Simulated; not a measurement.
# The substitutional impurity Bi_Al in Al2O3 (R-3c) at charge −1, part 2 of 2

Wanted: the geometry of Bi_Al at charge −1 in Al2O3 (R-3c), and the states that it brings. We take a cell of 80 host atoms with 1 Al taken out and 1 Bi put in.

Plane-wave PAW DFT, PBEsol; relaxation and single points of a defect supercell at fixed charge in a uniform background.

So far: Set-up; Relaxation, PBEsol.

### 2. Relaxation, PBEsol (continued)

Level of this step: plane-wave PAW DFT, PBEsol; relaxation of all atoms of a defect supercell at fixed charge in a uniform background; PAW set soft_1.

Step by step:

```csv
step,energy less that of the first step (eV),largest force component (eV/Å)
1,0.0000,13.5213
2,-8.3498,5.7110
3,-11.5008,1.6808
4,-12.2559,0.9546
5,-12.5721,0.6454
6,-12.6246,0.1653
7,-12.6286,0.0815
8,-12.6294,0.0071
9,-12.6294,0.0071
```

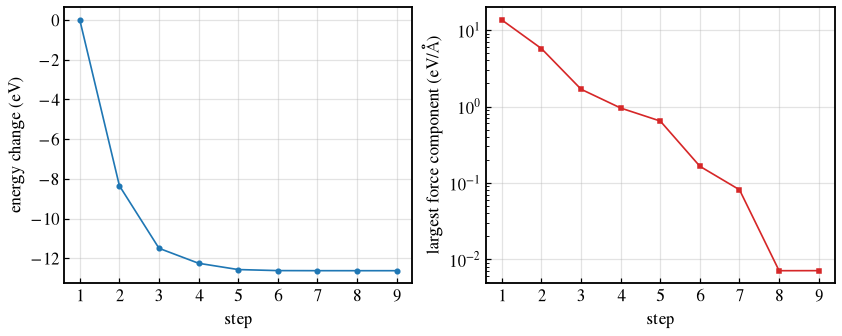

Energy and largest force along the relaxation.

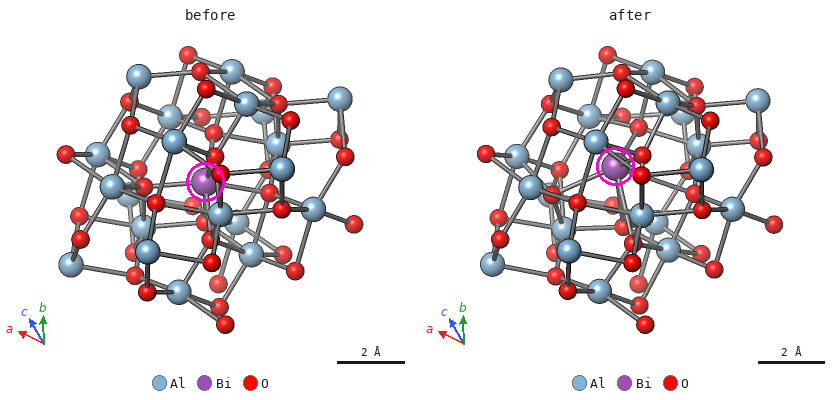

Before and after: the atoms that start within 5 Å of the centre. Bi2, which moves most, is ringed if it is among them.

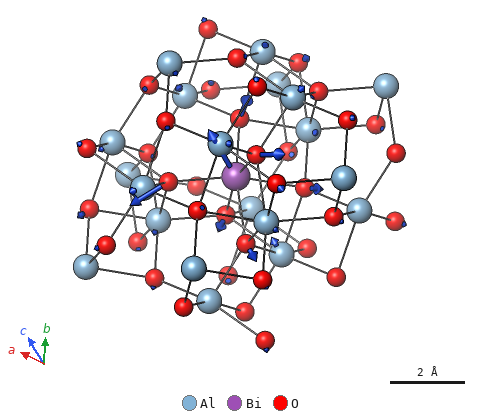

Displacements in the relaxation from the typed sites near the centre, exaggerated, the mean shift taken out; the longest in the cell stands for 0.57 Å.

The atoms that moved most (Å, from the sites as typed, ahead of the random displacement, the mean shift of all atoms taken out):

```csv
atom,dx,dy,dz,length
Bi2,0.000,0.000,0.574,0.574
O20,-0.215,-0.404,0.003,0.458
O26,-0.242,0.389,0.003,0.458
O49,0.458,0.016,0.003,0.458
O25,-0.130,-0.070,-0.127,0.195
O47,0.005,0.147,-0.127,0.195
O18,0.125,-0.078,-0.127,0.195
Al1,0.000,0.000,0.139,0.139
```

The largest force component ends at 0.0071 eV/Å, within the tolerance of 0.02 eV/Å. The energy fell by 12.63 eV, counted from the randomly displaced start.

Neighbours of Bi2 at the end:

```csv
atom,distance (Å)
O26,2.134
O49,2.134
O20,2.134
O47,2.579
O18,2.579
O25,2.579
O38,2.954
O65,2.954
O57,2.955
```

### 3. Single point

The relaxed structure is kept and the sampling changed to a 2×2×2 shifted mesh. This run also reports how far each state near the gap is spread, and the spin density at the nuclei.

The sampling is now a 2×2×2 shifted mesh.

File qm1_M1.point/input.yaml:

```yaml
crystal:
  checkpoint: "../qm1_M1.relax.run"
  host: checkpoint
total_charge: -1
basis:
  ecutwfc: 420
  xc_grid: 2
hamiltonian:
  xc: pbesol
  pseudopotentials: { kind: paw, paw: { folder: soft_1 }, xc_functional: pbe }
kpoints:
  mp_grid: { grid: [2, 2, 2], shift: [0.5, 0.5, 0.5] }
magnetization:
  spin_polarized: true
  initial_magnetization: 1
  spin_locking: { lock_magnetization: hard }
scf:
  occupations: { method: fermi_dirac, width: 0.01 }
  max_iter: 100
output:
  forces: true
  eigenvalues: true
  charged_corrections:
    epsilon: [3.29, 3.29, 3.26]
    static_epsilon: [9.66, 9.66, 11.75]
    defect_position: [0.426023, 0.426023, 0.426023]
  eigenstates: { localisation: true }
  populations: true
  efg: {}
  band_densities: [{ bands: [v1, v1] }, { bands: [c1, c1] }]
  write_density: true
  write_potential: true
  volumetric_format: npy
  elf: true
checkpoint:
  read: "../qm1_M1.relax.run"
  write: "../qm1_M1.point.run"
  compress: false
  write_wavefunctions: false
  write_every: 100000
```

On the command line:

```console
$ dft run input.yaml --threads 4 --pin off --max-ram 7536MiB --backend cpu --events-out ev --progress --plain --runs-dir out
```

Numbers of over 12 decimals in the logs are rounded to 6 here.

The program printed:

```text
[...]
Warning: the atoms were moved onto the symmetric positions of the space group found under crystal.symmetry.tolerance 1.0e-5 (fractional; [...]
Warning: checkpoint.read: the run can stay near the saved state's solution: 67 site(s) moved relative to the saved geometry (max |Δs| = 6.292e-6 fractional); [...]
crystal.checkpoint: the structure is that of <dir>, a `relax` run, at its step 9: its result, under pbesol at a charge of -1 e; 80 atoms read, 0 with a starting moment; crystal.structure_sha256 for this input is
Bi: output.efg is read without spin–orbit coupling, which moves field gradients at and beside such atoms by some per cent and up to a factor of two; PAW files take it under magnetization.noncollinear and magnetization.spin_orbit
[...]
Crystal: 80 atoms, lattice volume = 684.717 Å³
Basis set: ecut = 420 eV, 13355 PW (Γ), exchange–correlation on 144×144×144 points (8 copies of the dense FFT grid, shifted against one another)
Bands: 279, of which v1, the nominal top of the filled ones, is band 199 counted from 1 (198 counted from 0)
Symmetry: 3 space group operations
[...]
k-points: 2 of 8 (time reversal used)
[...]
Starting moments: Σ|m| = 1 μB on 80 of 80 sites; this step starts from the density that it was given
[...]
SCF iter   7: F=-55529.085166 eV  HF=-55529.085166 eV  |F-HF|=1.99e-9  |Δ(HF+E_count)|=   7.59e-9  Δρ=5.95e-7 (↑5.91e-7 ↓5.95e-7)  dr2=6.74e-9  dr2_m=7.30e-11  M=1.000 μB ∫|m|=1.053 μB  ethr=9.34e-12  ⟨swp⟩=7.0  Hψ=5226  notcnv=0
SCF 1 converged in 7 iterations: F = -55529.085166 eV  dr2 = 6.74e-9
[...]
SCF converged after 7 iterations
Stability checked in part: among states of this total moment the steps that led to this state did not find it unstable. No probe was made; neither looks for a lower state of another moment (fixed_total_moment; see scf.lower_state_search)
Magnetization: 1.0000 μB (199.0000 up, 198.0000 down)
Absolute magnetization: 1.0580 μB (∫|ρ↑−ρ↓|, with the PAW one-centre terms)
[...]
Per-site moments (μB) at R_I (Å): [(-0.000607456, 0.789170), (0.110761, 0.880195), (6.727763125747205e-5, 0.766479), [... 77 left out ...]
Free energy (F): -55529.085166 eV
[...]
Internal energy: -55529.085166 eV  (E = F + TS)
E sigma→0 (E₀):  -55529.085166 eV
Fermi energy:    13.625602 (↑ 13.915286, ↓ 11.922137) eV
[...]
--- Forces (eV/Å), atoms counted from 1 ---
  atom   1  Al     0.00000000     0.00000000     0.04904726
  atom   2  Bi    -0.00000000     0.00000000     0.02385589
  [... 15 atoms left out ...]
  atom  18  O      0.01072886    -0.04254694    -0.04237845
  [... 1 atom left out ...]
  atom  20  O      0.01067303    -0.03121235     0.01965354
  [... 4 atoms left out ...]
  atom  25  O     -0.04221116     0.01198200    -0.04237845
  atom  26  O     -0.03236720     0.00636306     0.01965354
  [... 6 atoms left out ...]
  atom  33  Al     0.03036241     0.01479679     0.01794333
  [... 13 atoms left out ...]
  atom  47  O      0.03148230     0.03056494    -0.04237845
  [... 1 atom left out ...]
  atom  49  O      0.02169417     0.02484929     0.01965354
  [... 13 atoms left out ...]
  atom  63  Al    -0.00236681    -0.03369301     0.01794333
  [... 17 atoms left out ...]
  max |Σ_I F_I| component: 3.83e-6 eV/Å
--- PAW observables at the nuclei: V_zz in 10²¹ V/m², potentials from the cell's mean, atoms counted from 1 ---
  atom   1  Al V_zz =    +0.527064   η = 0.0000   by run symmetry: allowed
            electrostatic potential = -1232.283520 V   contact ρ = 10081.494391 e/Å³   contact ρ_s (e/Å³): all electrons -0.027569, valence -0.028075
  atom   2  Bi V_zz =  -143.708628   η = 0.0000   by run symmetry: allowed
[...]
atom  18  O  V_zz =    -4.799118   η = 0.7633   by run symmetry: allowed
[...]
atom  20  O  V_zz =    +3.686235   η = 0.8450   by run symmetry: allowed
[...]
atom  25  O  V_zz =    -4.799118   η = 0.7633   by run symmetry: allowed
[...]
atom  26  O  V_zz =    +3.686235   η = 0.8450   by run symmetry: allowed
[...]
atom  33  Al V_zz =    +0.907895   η = 0.8001   by run symmetry: allowed
[...]
atom  47  O  V_zz =    -4.799118   η = 0.7633   by run symmetry: allowed
[...]
atom  49  O  V_zz =    +3.686235   η = 0.8450   by run symmetry: allowed
[...]
atom  63  Al V_zz =    +0.907895   η = 0.8001   by run symmetry: allowed
[...]
F Makov-Payne    = n/a  (the rows are of the electrons' constant alone; dft place-levels tells what screens the charge)
[...]
--- Band table (eV) ---
[...]
[... further k-points left out ...]
--- Löwdin populations: 80 sites ---
  site symbol       q [e]    m [muB]
     0     Al      1.7845    -0.0004
     1     Bi     13.7966     0.6337
  [... 15 atoms left out ...]
    17      O      6.8048     0.0407
  [... 1 atom left out ...]
    19      O      6.7894     0.0110
  [... 4 atoms left out ...]
    24      O      6.8048     0.0407
    25      O      6.7894     0.0110
  [... 6 atoms left out ...]
    32     Al      1.7696     0.0017
  [... 13 atoms left out ...]
    46      O      6.8048     0.0407
  [... 1 atom left out ...]
    48      O      6.7894     0.0110
  [... 13 atoms left out ...]
    62     Al      1.7696     0.0017
  [... 17 atoms left out ...]
  spilling = 0.007953 (of n_electrons = 397.000000)
--- Band densities, each state counted as filled ---
  window                                       electrons  max residual (eV)  cut levels
  bands: [v1, v1]                    1.000000 + 1.000000             1.2e-4           0
  bands: [c1, c1]                    1.000000 + 1.000000             2.1e-4           0
```

Elapsed: 99 s, on 4 threads of Intel Xeon Platinum 8259CL at 2.50GHz (Skylake/Cascade Lake), shared host; peak memory 3.7 GiB.

In the SCF lines HF is the Harris–Foulkes energy and dr2 the Hartree energy of the density residual, in eV; the loop may stop once dr2 is under the threshold and the program's other checks hold. Hψ counts applications of the Hamiltonian.

Under PBEsol at a 2×2×2 shifted mesh the largest force component on this structure is 0.06 eV/Å.

From eigenstates.tsv, first k-point; energies on the run's zero. The participation number counts the atoms that a state is spread over, of 80; bands count from 0.

```csv
spin,band,energy (eV),occupation,participation,largest share on,share
down,192,7.926,1.00,16.6,O18,0.12
down,193,7.926,1.00,29.0,O76,0.08
down,194,7.944,1.00,21.1,O76,0.10
down,195,8.107,1.00,12.7,O18,0.15
down,196,8.183,1.00,13.4,O18,0.14
down,197,9.720,1.00,7.1,Bi2,0.21
down,198,13.913,0.00,7.6,Bi2,0.33
down,199,14.555,0.00,60.5,Bi2,0.07
down,200,15.283,0.00,8.0,Bi2,0.30
down,201,15.284,0.00,7.9,Bi2,0.30
down,202,15.946,0.00,75.8,Bi2,0.02
up,193,7.909,1.00,32.8,O76,0.07
up,194,7.918,1.00,23.9,O76,0.08
up,195,8.058,1.00,17.1,O18,0.12
up,196,8.132,1.00,15.7,O18,0.13
up,197,9.595,1.00,7.1,Bi2,0.20
up,198,13.271,1.00,5.6,Bi2,0.39
up,199,14.493,0.00,77.4,Bi2,0.02
up,200,15.119,0.00,7.6,Bi2,0.31
up,201,15.119,0.00,7.7,Bi2,0.31
up,202,15.921,0.00,76.3,O16,0.02
up,203,16.675,0.00,55.3,Al73,0.03
```

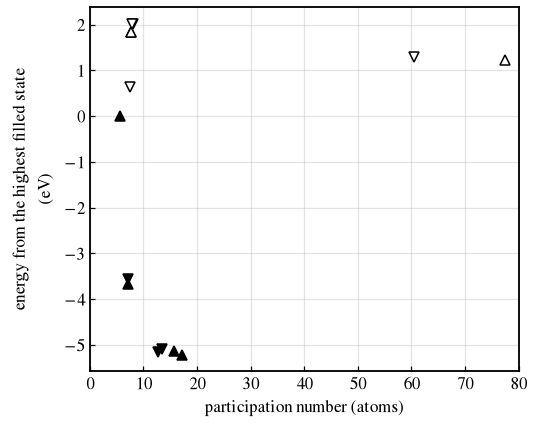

States next to the filling edge at the first k-point: energy against spread. Filled marks are occupied, open marks empty; triangles up and down are the spins.

Under PBEsol at the first k-point of a 2×2×2 shifted mesh, the highest filled state is spin up, spread over 6 of 80 atoms, and the lowest empty one, 0.64 eV above it, is spin down, spread over 8 of 80 atoms.

Löwdin populations of the atoms near the centre, and their excess over far atoms of the same element, which can also hold differences between inequivalent host sites (the log counts sites from 0):

```csv
atom,distance from the centre (Å),electrons,excess
Bi2,0.58,13.797,-
O25,2.15,6.805,0.025
O47,2.16,6.805,0.025
O18,2.16,6.805,0.025
O26,2.28,6.789,0.010
O20,2.28,6.789,0.010
O49,2.28,6.789,0.010
Al1,2.51,1.785,0.033
```

The largest moments in the atoms' spheres: Bi2 0.11, O25 0.04, O47 0.04, O18 0.04, O57 0.03, O65 0.03 μB.

Isotropic hyperfine couplings from the contact spin densities (Fermi contact term with core polarisation, no dipolar part), the largest:

```csv
atom,isotope,distance from the centre (Å),contact spin density (e/Å³),A (MHz)
Bi2,209Bi,0.58,-1.02,-110.2
O38,17O,3.44,0.679,-61.0
O57,17O,3.44,0.679,-61.0
O65,17O,3.44,0.679,-61.0
O18,17O,2.16,0.616,-55.4
O25,17O,2.15,0.616,-55.4
O47,17O,2.16,0.616,-55.4
Al73,27Al,3.79,0.0756,13.1
Al12,27Al,5.10,0.0753,13.0
Al22,27Al,5.10,0.0753,13.0
```

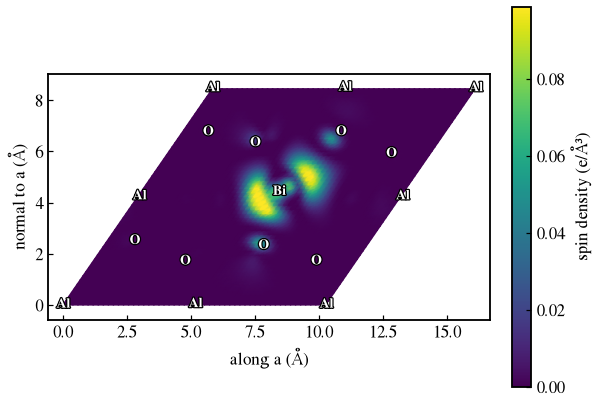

Spin density in the ac plane at fractional y = 0.426, through the centre, with atoms of Bi and O and Al within 0.45 Å of it.

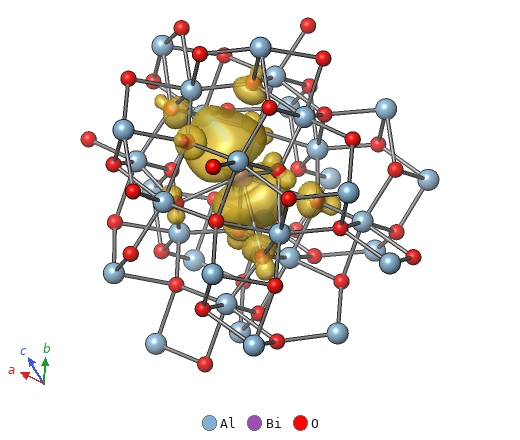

Surface of spin density = 0.017 e/Å³, which holds about 70 % of the integral of its size. Atoms within 5.5 Å of the centre are drawn.

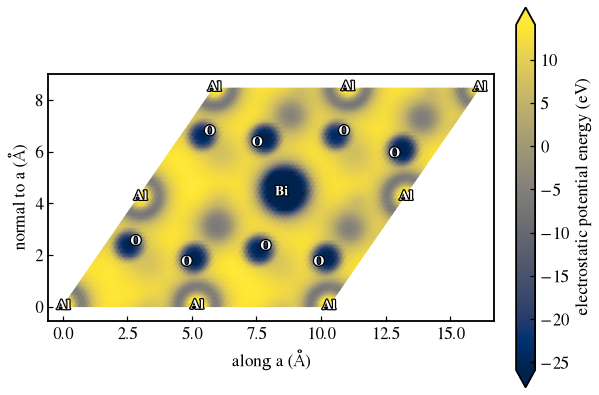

Electrostatic potential energy in the ac plane at fractional y = 0.426, through the centre, with atoms of Bi and O and Al within 0.45 Å of it. With pseudopotentials it is smooth inside the atoms' cores, unlike the true potential.

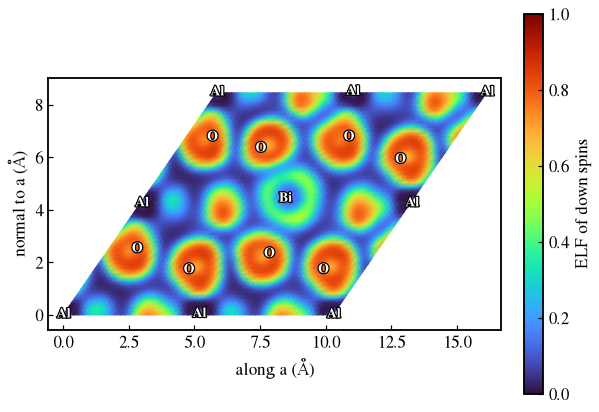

ELF of down spins in the ac plane at fractional y = 0.426, through the centre, with atoms of Bi and O and Al within 0.45 Å of it. It is the smooth field of the valence electrons, not physical close to the nuclei.

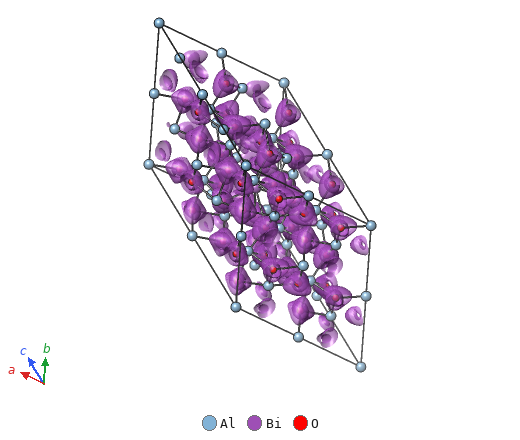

Surface of ELF of down spins = 0.79. Bonds to atoms that aren't drawn are left out.

From the caveats of place-levels on the PBEsol run of this state at a 2×2×2 shifted mesh, each cut to its opening words:

- charge −1 (1 μB): its alignment with the host at atomic sites is doubtful: the mean over the far sites moves by -0.1186 eV from their farther parts to their nearer, more than [...]
- charge −1 (1 μB): its displacements don't fall off away from the defect: farther atoms stand 0.022 Å off the host's places

### 4. What came out

| Property | Result |
| --- | --- |
| charge | −1 |
| total moment | 1.00 μB, locked in the input |
| energy gained in the first finished relaxation of this state as set up | 12.63 eV, from the randomly displaced start |
| largest displacement from the ideal sites | 0.57 Å |
| neighbours of Bi2 | O 2.13, O 2.13, O 2.13, O 2.58, O 2.58, O 2.58 Å |
| correction by place-levels, image charge and alignment (PBEsol) | -0.19 eV |
| move of Bi2 off its site | 0.57 Å |
| highest filled state at the first k-point | spin up, spread over 6 of 80 atoms |
| lowest empty state at the first k-point | 0.64 eV above it, spin down, spread over 8 of 80 atoms |
| largest contact hyperfine coupling | -110 MHz (209Bi, Bi2) |

At charge −1 the cell relaxes by 12.63 eV from its start (a figure that depends in part on that start) in its first finished relaxation; after the last one (PBEsol) atoms stand up to 0.57 Å from the ideal sites; at the first k-point the highest filled state is spread over 6 of 80 atoms and the lowest empty one lies 0.64 eV above it. place-levels (PBEsol) holds charge −1 at 1 μB, and puts (0/−1) at 5.97 eV above the valence top, with a gap of 6.04 eV. The energy fell by 12.629 eV from the randomly displaced start; against the sites as typed, Bi2 ends farthest off, by 0.57 Å, once the mean shift is taken out. Against a neutral run at the same places, place-levels reads the difference in charge as narrow (0.87 Å where it is widest against the cell, wide from 1.36 Å); the carrier so read can be that of either run. Keep in mind: PBEsol makes the gap too small and tends to spread out bound carriers; spin–orbit coupling, which can matter with heavy atoms, is left out.

[Logs are printed without paths, hosts, clocks, repeated set-up lines and the standing remarks that a program may print on its own settings, such as how far it seeks lower states.]

[Hosts, paths, dates, database ids (printed as entryN), source tags and the programs' standing remarks are cut or masked in the printed files.]

[A defect's name tells the site on which it was built; relaxed atoms can leave that site.]

[For some hosts the program warned that the k-mesh of the response run may be too coarse for force constants and the static dielectric constant; such warnings are not shown here.]
